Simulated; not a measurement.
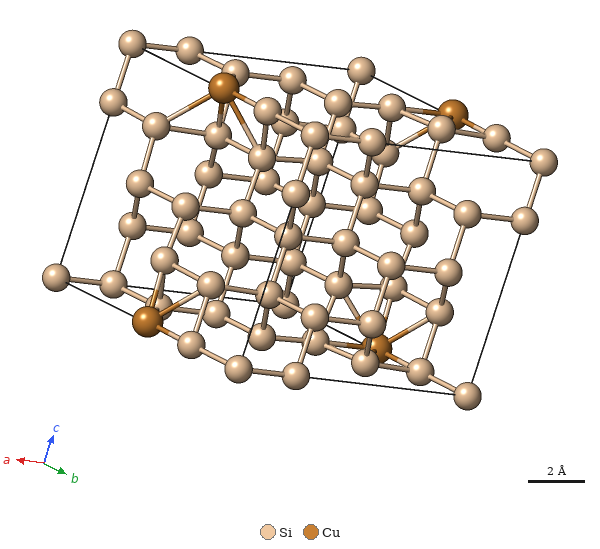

The input geometry (ball-and-stick view of the cell of the calculation, seen at an oblique angle). An atom can appear more than once, as a periodic image.

## CuSi$_{32}$: geometry relaxation (part 1 of 3)

CuSi$_{32}$ (defect cell, 33 atoms in the cell), computed with DFT PBEsol, scalar-relativistic, plane waves, PAW, spin-polarised.

The structure derives from a Materials Project entry. It belongs to a series of runs on one base structure; here: Cu interstitial, charge +0, atoms relaxed at the host's cell.

**Output**
```
Engine: dft, x86_64-unknown-linux-gnu
Pseudopotentials: kind: paw
Pseudopotential: Si, paw, valence charge 4, recommended cutoff 420 eV (normal), Si.paw
Pseudopotential: Cu, paw, valence charge 19, recommended cutoff 420 eV (normal), Cu.paw
Functional definition: PBEsol
  exchange = pbesol_x
  correlation = pbesol_c
Crystal: 33 atoms, lattice volume = 641.770 Å³
Basis set: ecut = 420 eV, 12527 PW (Γ), exchange–correlation on 128×128×128 points (8 copies of the dense FFT grid, shifted against one another)
Bands: 108, of which v1, the nominal top of the filled ones, is band 74 counted from 1 (73 counted from 0)
Symmetry: 1 space group operations
Space group: P1 (ITA 1), of the structure as read, at distance tolerance 8.6e-5 Å
Magnetic group: BNS 1.1 (UNI 1), of the structure as read, at distance tolerance 8.6e-5 Å
k-points: 14 of 27 (time reversal used)
Non-local potential: Si, projectors of the file, l = 0: 2, l = 1: 2, l = 2: 2
Non-local potential: Cu, projectors of the file, l = 0: 3, l = 1: 2, l = 2: 3, l = 3: 1
PAW form: soft (Blöchl's): semilocal exchange-correlation on the pseudo side does not see the compensation charge
PAW frozen core: Si, regenerated for the run's functional, and the local potential with it (the file was generated under x = pbe(κ = 0.804, μ = 0.2195149727645171), c = pbe(β = 0.06672455060314922))
PAW frozen core: Cu, regenerated for the run's functional, and the local potential with it (the file was generated under x = pbe(κ = 0.804, μ = 0.2195149727645171), c = pbe(β = 0.06672455060314922))
PAW one-centre angular grid: Si, 110 points (default); XC on 64 Gauss nodes
PAW one-centre angular grid: Cu, 590 points (default); XC on 64 Gauss nodes
Initial density: superposition of atomic densities (chi_scale 0.1, normalization cell)
Starting moments: Σ|m| = 2 μB on 1 of 33 sites
Initial wavefunctions: pseudopotential atomic-orbital guess
Functional: x = pbesol(κ = 0.804, μ = 0.12345679012345678), c = pbesol(β = 0.046)
SCF iter   1: F=—  HF=-26479.975629 eV  |F-HF|=—  |Δ(HF+E_count)|=         —  Δρ=6.75e-2 (↑6.75e-2 ↓4.74e-2)  dr2=7.77e1  dr2_m=7.42e-1  M=0.753 μB ∫|m|=2.036 μB  β_m=0.30  ethr=3.10e-3  ⟨swp⟩=6.6  Hψ=14147  notcnv=0  defer=219
preconditioner: auto → Kerker (q_TF=auto, 2.134 Å⁻¹)  [metal: Δε(μ)=0.006 eV  Ē_g=7.774 eV  σ=0.020 eV  W_gap=0.16  n_scr=86 (ndim 8)  ℏωp=17.3 eV  f_vac=0.000  D(μ)=6.63/eV (n_scr^D=18)]
spin=Collinear: Kerker preconditioning applied to the charge; magnetization (m = ρ↑ − ρ↓) channel mixes plain (no charge-response kernel on spin).
SCF iter   2: F=—  HF=-26480.207303 eV  |F-HF|=—  |Δ(HF+E_count)|=   2.32e-1  Δρ=6.53e-2 (↑1.90e-2 ↓6.53e-2)  dr2=2.01e1  dr2_m=6.61e0  M=0.250 μB ∫|m|=0.272 μB  β_m=0.30  ethr=3.10e-3  ⟨swp⟩=3.8  Hψ=7716  notcnv=0  defer=804
SCF iter   3: F=—  HF=-26475.437403 eV  |F-HF|=—  |Δ(HF+E_count)|=    4.77e0  Δρ=3.26e-2 (↑2.09e-2 ↓3.26e-2)  dr2=5.62e0  dr2_m=2.96e0  M=0.223 μB ∫|m|=0.294 μB  β_m=0.30  ethr=3.10e-3  ⟨swp⟩=3.2  Hψ=6760  notcnv=0  defer=810
SCF iter   4: F=—  HF=-26476.169593 eV  |F-HF|=—  |Δ(HF+E_count)|=   7.32e-1  Δρ=4.20e-2 (↑4.20e-2 ↓1.95e-2)  dr2=1.74e1  dr2_m=7.74e-1  M=0.414 μB ∫|m|=0.631 μB  β_m=0.30  ethr=3.10e-3  ⟨swp⟩=3.1  Hψ=6095  notcnv=0  defer=820
SCF iter   5: F=—  HF=-26474.424538 eV  |F-HF|=—  |Δ(HF+E_count)|=    1.75e0  Δρ=2.30e-2 (↑4.77e-3 ↓2.30e-2)  dr2=1.86e0  dr2_m=1.09e0  M=0.159 μB ∫|m|=0.208 μB  β_m=0.30  ethr=3.10e-3  ⟨swp⟩=3.8  Hψ=6175  notcnv=0  defer=818
SCF iter   6: F=—  HF=-26474.235484 eV  |F-HF|=—  |Δ(HF+E_count)|=   1.89e-1  Δρ=1.23e-2 (↑7.27e-3 ↓1.23e-2)  dr2=2.30e-1  dr2_m=5.53e-1  M=0.136 μB ∫|m|=0.186 μB  β_m=0.30  ethr=1.27e-3  ⟨swp⟩=2.0  Hψ=4469  notcnv=0  defer=818
SCF iter   7: F=—  HF=-26474.237856 eV  |F-HF|=—  |Δ(HF+E_count)|=   2.37e-3  Δρ=7.82e-3 (↑7.82e-3 ↓6.31e-3)  dr2=8.83e-3  dr2_m=2.93e-1  M=0.106 μB ∫|m|=0.155 μB  β_m=0.30  ethr=1.56e-4  ⟨swp⟩=2.9  Hψ=4322  notcnv=0  defer=818
Mixer restart at iter 7: flushing history
spin-set hold released at iteration 7 (site moments contracting): the magnetisation degrees of freedom join the quasi-Newton model from the next iteration; the mixer history was flushed
SCF iter   8: F=—  HF=-26474.258187 eV  |F-HF|=—  |Δ(HF+E_count)|=   2.03e-2  Δρ=5.95e-3 (↑5.95e-3 ↓4.58e-3)  dr2=7.52e-3  dr2_m=1.63e-1  M=0.087 μB ∫|m|=0.126 μB  β_m=0.65  ethr=6.01e-6  ⟨swp⟩=2.2  Hψ=3625  notcnv=0  defer=806
SCF iter   9: F=—  HF=-26474.282736 eV  |F-HF|=—  |Δ(HF+E_count)|=   2.45e-2  Δρ=8.36e-4 (↑7.57e-4 ↓8.36e-4)  dr2=9.91e-3  dr2_m=2.45e-5  M=0.019 μB ∫|m|=0.026 μB  β_m=0.48  ethr=5.12e-6  ⟨swp⟩=2.3  Hψ=4504  notcnv=0  defer=806
SCF iter  10: F=—  HF=-26474.281012 eV  |F-HF|=—  |Δ(HF+E_count)|=   1.72e-3  Δρ=1.35e-4 (↑1.35e-4 ↓9.90e-5)  dr2=2.57e-4  dr2_m=2.17e-5  M=0.018 μB ∫|m|=0.025 μB  β_m=0.54  ethr=5.12e-6  ⟨swp⟩=2.0  Hψ=4660  notcnv=0  defer=806
SCF iter  11: F=—  HF=-26474.281117 eV  |F-HF|=—  |Δ(HF+E_count)|=   1.05e-4  Δρ=1.04e-4 (↑7.45e-5 ↓1.04e-4)  dr2=1.00e-4  dr2_m=6.94e-6  M=0.013 μB ∫|m|=0.018 μB  β_m=0.77  ethr=1.75e-7  ⟨swp⟩=2.0  Hψ=4281  notcnv=0  defer=806
SCF iter  12: F=—  HF=-26474.281246 eV  |F-HF|=—  |Δ(HF+E_count)|=   1.29e-4  Δρ=1.22e-4 (↑1.10e-4 ↓1.22e-4)  dr2=2.19e-4  dr2_m=1.35e-6  M=0.008 μB ∫|m|=0.010 μB  β_m=0.69  ethr=6.82e-8  ⟨swp⟩=2.0  Hψ=4316  notcnv=0  defer=806
SCF iter  13: F=—  HF=-26474.281213 eV  |F-HF|=—  |Δ(HF+E_count)|=   3.33e-5  Δρ=2.16e-5 (↑1.84e-5 ↓2.16e-5)  dr2=7.17e-6  dr2_m=1.94e-7  M=0.004 μB ∫|m|=0.005 μB  β_m=0.82  ethr=1.06e-8  ⟨swp⟩=17.5  Hψ=29426  notcnv=0
SCF iter  14: F=—  HF=-26474.281212 eV  |F-HF|=—  |Δ(HF+E_count)|=   7.40e-7  Δρ=4.29e-6 (↑4.29e-6 ↓3.87e-6)  dr2=3.48e-7  dr2_m=2.53e-8  M=0.002 μB ∫|m|=0.002 μB  β_m=0.91  ethr=4.88e-9  ⟨swp⟩=10.0  Hψ=20301  notcnv=0
SCF iter  15: F=-26474.281212 eV  HF=-26474.281212 eV  |F-HF|=3.11e-9  |Δ(HF+E_count)|=   1.49e-7  Δρ=1.32e-6 (↑1.32e-6 ↓8.47e-7)  dr2=1.76e-8  dr2_m=2.73e-9  M=0.001 μB ∫|m|=0.001 μB  ethr=2.36e-10  ⟨swp⟩=8.1  Hψ=15987  notcnv=0
WARN: the starting moments were not kept: the SCF closed with an absolute magnetisation of 6.4e-4 μB, where they sum to 2 μB in size (1 site). That is at most 0.1 of that sum. Measured as dr2_m measures the in/out step, that magnetisation stands 4.2e-9 eV from none, at or under the dr2_threshold of 1.6e-5 eV: it is no larger than a step whose dr2_m would equal this threshold. The system may hold no moment; this SCF shows only that its start led to no more than that. To try another start: raise the starting moments (crystal.atoms[].spin, magnetization.per_species, magnetization.initial_magnetization, or on a non-collinear deck that types none of these the spinor_matrix: blocks that start its atoms; where the total moment is fixed, keep their sum and leave initial_magnetization as it is; typed ones take the place of any that the run laid by itself, positive ones on a crystal's lanthanoids without a Hubbard term where scf.initial_density.shell_occupations: [] is typed) or, if the notice of its spin-set hold's release reads "site moments contracting" or "site moments show no strong build", lengthen the hold (scf.mixing.spin_hold: { on: { confirm: 4 } }). Each may lead to a state that holds a moment. A second SCF, from the converged charge density, with the starting moments and any scf.initial_density.shell_occupations laid on it anew, would have followed, and was not run: the deck does not ask for one (magnetization.retry_lost_moments is false, the default). To let it run, set magnetization.retry_lost_moments: true and run the deck again, where that key's refused combinations let it; where memory then withholds it, that run's warning says so.
SCF 1 converged in 15 iterations: F = -26474.281212 eV  dr2 = 1.76e-8
  greatest PAW one-centre occupation: 1.000 electrons in one spin orbital (limit 2), on the Cu atom at site 32 (counted from 0), in its partial waves of l = 0
relax step   1: F+E_penalty+E_count = -26474.28121212 eV  Δ(F+E_penalty+E_count) = +0.000e0 eV  max|allowed force component| = 1.847e0 eV/Å  Δτ_max = 0.0000 Å  (15 SCF iters, dr2 threshold 1.56e-5 eV, accepted)
Initial density: handed on by an earlier stage of this run
Starting moments: Σ|m| = 2 μB on 1 of 33 sites; this step starts from the density that it was given
Initial wavefunctions: those handed on with the density
iter 1 solved again at ethr=1.01e-4 eV; its pass at ethr=3.10e-3 eV (dr2=1.49e-1 eV) is discarded
SCF iter   1: F=—  HF=-26475.098999 eV  |F-HF|=—  |Δ(HF+E_count)|=         —  Δρ=4.45e-3 (↑4.45e-3 ↓3.71e-3)  dr2=1.50e-1  dr2_m=7.23e-2  M=0.001 μB ∫|m|=0.013 μB  β_m=0.30  ethr=1.01e-4  ⟨swp⟩=2.1  Hψ=10081  notcnv=0  defer=802
preconditioner: auto → Kerker (q_TF=auto, 2.134 Å⁻¹)  [metal: Δε(μ)=0.009 eV  Ē_g=7.814 eV  σ=0.020 eV  W_gap=0.25  n_scr=86 (ndim 8)  ℏωp=17.3 eV  f_vac=0.000  D(μ)=19.04/eV (n_scr^D=140)]
spin=Collinear: Kerker preconditioning applied to the charge; magnetization (m = ρ↑ − ρ↓) channel mixes plain (no charge-response kernel on spin).
SCF iter   2: F=—  HF=-26475.096845 eV  |F-HF|=—  |Δ(HF+E_count)|=   2.15e-3  Δρ=3.15e-3 (↑3.15e-3 ↓2.65e-3)  dr2=8.07e-2  dr2_m=3.55e-2  M=0.001 μB ∫|m|=0.010 μB  β_m=0.65  ethr=1.01e-4  ⟨swp⟩=1.1  Hψ=2225  notcnv=0  defer=802
SCF iter   3: F=—  HF=-26475.094122 eV  |F-HF|=—  |Δ(HF+E_count)|=   2.72e-3  Δρ=6.72e-4 (↑6.71e-4 ↓6.72e-4)  dr2=7.54e-3  dr2_m=2.30e-5  M=0.001 μB ∫|m|=0.002 μB  β_m=0.49  ethr=5.49e-5  ⟨swp⟩=3.1  Hψ=3985  notcnv=0  defer=802
SCF iter   4: F=—  HF=-26475.092791 eV  |F-HF|=—  |Δ(HF+E_count)|=   1.33e-3  Δρ=1.81e-4 (↑1.81e-4 ↓1.67e-4)  dr2=6.90e-4  dr2_m=3.96e-5  M=0.001 μB ∫|m|=0.002 μB  β_m=0.61  ethr=5.13e-6  ⟨swp⟩=2.0  Hψ=4669  notcnv=0  defer=802
SCF iter   5: F=—  HF=-26475.092739 eV  |F-HF|=—  |Δ(HF+E_count)|=   5.14e-5  Δρ=6.73e-5 (↑6.73e-5 ↓6.10e-5)  dr2=1.38e-4  dr2_m=5.39e-6  M=0.001 μB ∫|m|=0.001 μB  β_m=0.80  ethr=4.69e-7  ⟨swp⟩=1.9  Hψ=2926  notcnv=0  defer=802
SCF iter   6: F=-26475.092726 eV  HF=-26475.092731 eV  |F-HF|=4.93e-6  |Δ(HF+E_count)|=   8.00e-6  Δρ=1.01e-5 (↑1.01e-5 ↓1.00e-5)  dr2=9.58e-6  dr2_m=3.24e-9  M=0.001 μB ∫|m|=0.001 μB  ethr=6.80e-8  ⟨swp⟩=17.0  Hψ=27866  notcnv=0
the starting moments were not kept: the SCF closed with an absolute magnetisation of 5.5e-4 μB, where they sum to 2 μB in size (1 site). That is at most 0.1 of that sum. Measured as dr2_m measures the in/out step, that magnetisation stands 2.4e-9 eV from none, at or under the dr2_threshold of 1.0e-4 eV: it is no larger than a step whose dr2_m would equal this threshold.
SCF 2 converged in 6 iterations: F = -26475.092726 eV  dr2 = 9.58e-6
relax step   2: F+E_penalty+E_count = -26475.09272630 eV  Δ(F+E_penalty+E_count) = -8.115e-1 eV  max|allowed force component| = 5.758e-1 eV/Å  Δτ_max = 0.1200 Å  (6 SCF iters, dr2 threshold 1.00e-4 eV, accepted)
SCF iter   1: F=—  HF=-26475.098869 eV  |F-HF|=—  |Δ(HF+E_count)|=         —  Δρ=7.38e-3 (↑7.38e-3 ↓5.90e-3)  dr2=5.10e-2  dr2_m=2.50e-1  M=-0.005 μB ∫|m|=0.025 μB  β_m=0.30  ethr=3.84e-4  ⟨swp⟩=3.2  Hψ=6073  notcnv=0  defer=802
preconditioner: auto → Kerker (q_TF=auto, 2.134 Å⁻¹)  [metal: Δε(μ)=0.001 eV  Ē_g=7.806 eV  σ=0.020 eV  W_gap=0.02  n_scr=86 (ndim 8)  ℏωp=17.3 eV  f_vac=0.000  D(μ)=28.76/eV (n_scr^D=248)]
spin=Collinear: Kerker preconditioning applied to the charge; magnetization (m = ρ↑ − ρ↓) channel mixes plain (no charge-response kernel on spin).
SCF iter   2: F=—  HF=-26475.147939 eV  |F-HF|=—  |Δ(HF+E_count)|=   4.91e-2  Δρ=5.17e-3 (↑5.17e-3 ↓4.15e-3)  dr2=2.82e-2  dr2_m=1.22e-1  M=-0.005 μB ∫|m|=0.021 μB  β_m=0.65  ethr=3.47e-5  ⟨swp⟩=2.2  Hψ=4617  notcnv=0  defer=798
SCF iter   3: F=—  HF=-26475.195654 eV  |F-HF|=—  |Δ(HF+E_count)|=   4.77e-2  Δρ=6.32e-4 (↑6.32e-4 ↓6.26e-4)  dr2=6.69e-3  dr2_m=1.73e-5  M=-0.005 μB ∫|m|=0.007 μB  β_m=0.48  ethr=1.92e-5  ⟨swp⟩=2.3  Hψ=4463  notcnv=0  defer=798
SCF iter   4: F=—  HF=-26475.194586 eV  |F-HF|=—  |Δ(HF+E_count)|=   1.07e-3  Δρ=1.54e-4 (↑1.54e-4 ↓1.50e-4)  dr2=4.22e-4  dr2_m=2.50e-5  M=-0.005 μB ∫|m|=0.006 μB  β_m=0.57  ethr=4.55e-6  ⟨swp⟩=2.0  Hψ=4466  notcnv=0  defer=798
SCF iter   5: F=—  HF=-26475.194566 eV  |F-HF|=—  |Δ(HF+E_count)|=   2.05e-5  Δρ=6.19e-5 (↑6.19e-5 ↓6.00e-5)  dr2=8.24e-5  dr2_m=5.46e-6  M=-0.005 μB ∫|m|=0.005 μB  β_m=0.79  ethr=2.87e-7  ⟨swp⟩=2.0  Hψ=3122  notcnv=0  defer=798
SCF iter   6: F=-26475.194565 eV  HF=-26475.194566 eV  |F-HF|=1.54e-6  |Δ(HF+E_count)|=   8.13e-7  Δρ=6.79e-6 (↑6.72e-6 ↓6.79e-6)  dr2=3.41e-6  dr2_m=1.80e-8  M=-0.005 μB ∫|m|=0.005 μB  ethr=1.41e-8  ⟨swp⟩=18.9  Hψ=30553  notcnv=0
the starting moments were not kept: the SCF closed with an absolute magnetisation of 4.7e-3 μB, where they sum to 2 μB in size (1 site). That is at most 0.1 of that sum. Measured as dr2_m measures the in/out step, that magnetisation stands 1.6e-7 eV from none, at or under the dr2_threshold of 2.1e-5 eV: it is no larger than a step whose dr2_m would equal this threshold.
SCF 3 converged in 6 iterations: F = -26475.194565 eV  dr2 = 3.41e-6
relax step   3: F+E_penalty+E_count = -26475.19456487 eV  Δ(F+E_penalty+E_count) = -1.018e-1 eV  max|allowed force component| = 2.128e-2 eV/Å  Δτ_max = 0.0818 Å  (6 SCF iters, dr2 threshold 2.07e-5 eV, accepted)
iter 1 solved again at ethr=2.32e-9 eV; its pass at ethr=3.10e-3 eV (dr2=3.41e-6 eV) is discarded
SCF iter   1: F=—  HF=-26475.194566 eV  |F-HF|=—  |Δ(HF+E_count)|=         —  Δρ=6.79e-6 (↑6.71e-6 ↓6.79e-6)  dr2=3.41e-6  dr2_m=1.80e-8  M=-0.005 μB ∫|m|=0.005 μB  β_m=0.30  ethr=2.32e-9  ⟨swp⟩=1.0  Hψ=7224  notcnv=0
preconditioner: auto → Kerker (q_TF=auto, 2.134 Å⁻¹)  [metal: Δε(μ)=0.000 eV  Ē_g=7.798 eV  σ=0.020 eV  W_gap=0.01  n_scr=86 (ndim 8)  ℏωp=17.3 eV  f_vac=0.000  D(μ)=28.95/eV (n_scr^D=248)]
spin=Collinear: Kerker preconditioning applied to the charge; magnetization (m = ρ↑ − ρ↓) channel mixes plain (no charge-response kernel on spin).
SCF iter   2: F=—  HF=-26475.194566 eV  |F-HF|=—  |Δ(HF+E_count)|=   5.01e-9  Δρ=5.65e-6 (↑5.59e-6 ↓5.65e-6)  dr2=2.48e-6  dr2_m=1.04e-8  M=-0.005 μB ∫|m|=0.005 μB  β_m=0.65  ethr=2.32e-9  ⟨swp⟩=1.0  Hψ=2226  notcnv=0
SCF iter   3: F=—  HF=-26475.194566 eV  |F-HF|=—  |Δ(HF+E_count)|=   1.09e-8  Δρ=5.69e-6 (↑5.69e-6 ↓5.68e-6)  dr2=6.01e-7  dr2_m=6.81e-10  M=-0.005 μB ∫|m|=0.005 μB  β_m=0.50  ethr=1.69e-9  ⟨swp⟩=2.0  Hψ=3421  notcnv=0
iter 4 did not close the SCF: its close was put off for a magnetic moment that had not settled (scf_convergence_deferred on its scf_iter line)
SCF iter   4: F=-26475.194566 eV  HF=-26475.194566 eV  |F-HF|=1.02e-8  |Δ(HF+E_count)|=   8.38e-8  Δρ=9.56e-7 (↑9.56e-7 ↓9.21e-7)  dr2=4.10e-8  dr2_m=7.91e-10  M=-0.005 μB ∫|m|=0.005 μB  β_m=0.75  ethr=6.80e-11  ⟨swp⟩=6.5  Hψ=17339  notcnv=0
SCF iter   5: F=-26475.194566 eV  HF=-26475.194566 eV  |F-HF|=1.70e-8  |Δ(HF+E_count)|=   8.15e-9  Δρ=9.19e-7 (↑9.19e-7 ↓9.05e-7)  dr2=2.18e-8  dr2_m=6.76e-11  M=-0.005 μB ∫|m|=0.005 μB  ethr=2.79e-11  ⟨swp⟩=5.1  Hψ=14881  notcnv=0
the starting moments were not kept: the SCF closed with an absolute magnetisation of 4.8e-3 μB, where they sum to 2 μB in size (1 site). That is at most 0.1 of that sum.
SCF 4 converged in 5 iterations: F = -26475.194566 eV  dr2 = 2.18e-8
relax step   4: F+E_penalty+E_count = -26475.19456633 eV  Δ(F+E_penalty+E_count) = -1.466e-6 eV  max|allowed force component| = 2.142e-2 eV/Å  Δτ_max = 0.0000 Å  (5 SCF iters, accepted)
```

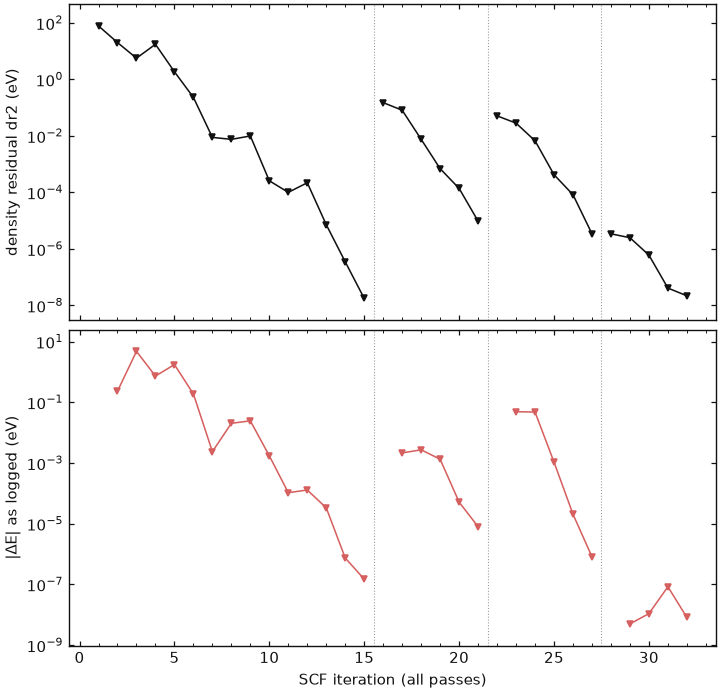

Convergence of the self-consistent field: density residual dr2 and size of the energy change against the SCF iteration. The dotted lines part the SCF passes of the relaxation: geometry steps, rejected trials and re-solves on a re-selected basis. The passes take 15, 6, 6 and 5 iterations.

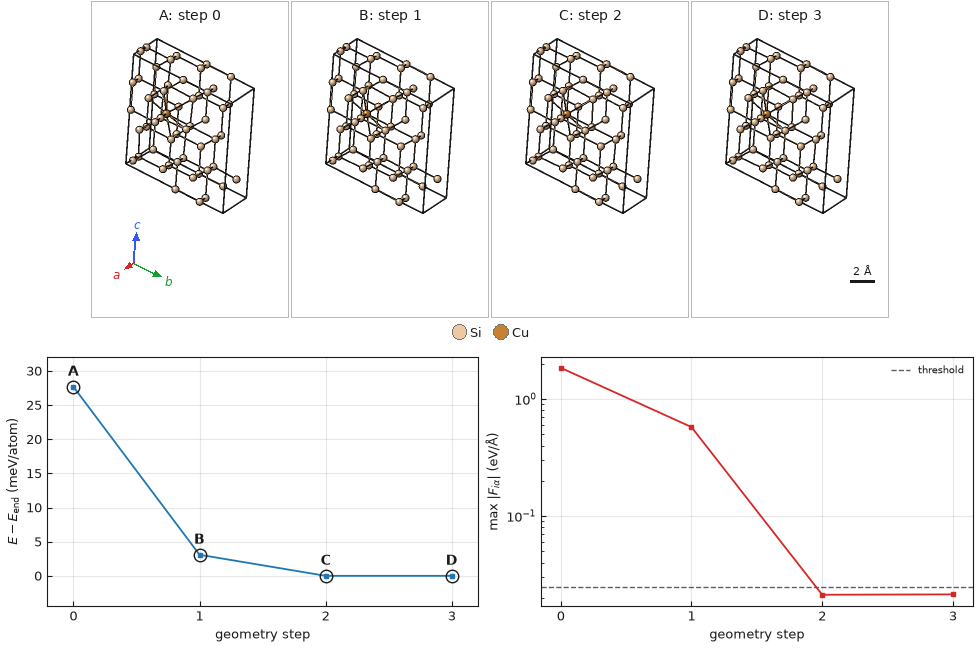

Frames of the relaxation (ball-and-stick view of the cell of the calculation (origin shifted), seen slightly off an axis) above the curves, on which the letters mark them (the first geometry is step 0 here and step 1 in the log).

Time and hardware: the PBEsol relaxation behind this (33 atoms in its input) needed 4.9 min of wall time on 4 threads of Intel Xeon Platinum 8259CL (Skylake/Cascade Lake), with a peak memory of 2.7 GiB. The command was `dft run input.yaml --threads 4 --pin off --max-ram 10240MiB --backend cpu --events-out ev --progress --plain --runs-dir out`. The machine was shared, so the time is rough. The program was a development build.
